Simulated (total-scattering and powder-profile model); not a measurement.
# Peak widths in the powder pattern of CsPb₂Cl₅: size and strain

CsPb₂Cl₅ (space group P1, No. 1), a = 5.783 Å, b = 7.981 Å, c = 8.976 Å, α = 105.6°, β = 98.5° and γ = 109.4° (computed by DFT). The lines were simulated for Cu Kα₁ and Kα₂ radiation with everything equal but the crystallites: large ones, ones of 100 nm and 20 nm, and ones with a microstrain of 0.4 %. The left panel shows the shape that the simulation gives one line, without its neighbours; the right one shows the widths of all lines. All widths are those of the Kα₁ line alone; the Kα₂ line beside it widens the peak that is measured.

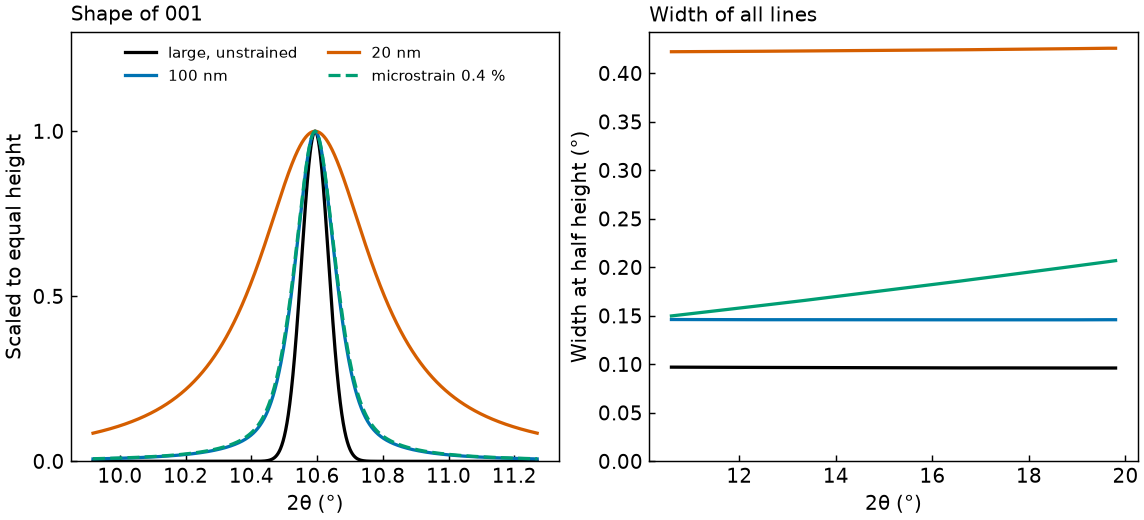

(001) at 10.6° is 0.097° wide for large, unstrained crystallites, which is the instrument's share, and 0.422° for crystallites of 20 nm. Scherrer's formula D = 0.9λ/(β cos θ), with the difference of 0.325° as β, gives 25 nm against the 20 nm put in; the two widths don't simply add, since the instrument's part is Gaussian and that of the size Lorentzian. Microstrain, a spread of the lattice constants, broadens lines by 4ε tan θ and so acts most at high angles (0.150° to 0.207° wide over this range at 0.4 %), while the size broadens them by 1/cos θ, nearly evenly at low angles. That difference tells the two apart. The structure is taken as given: this run doesn't tell whether it is the form that the compound takes at room conditions.

Measured cost of a run of the study that this comes from (pymatgen, X-ray powder pattern, CsPb2Cl5): 1.2 s on 1 thread of Arm Neoverse V2, shared host.
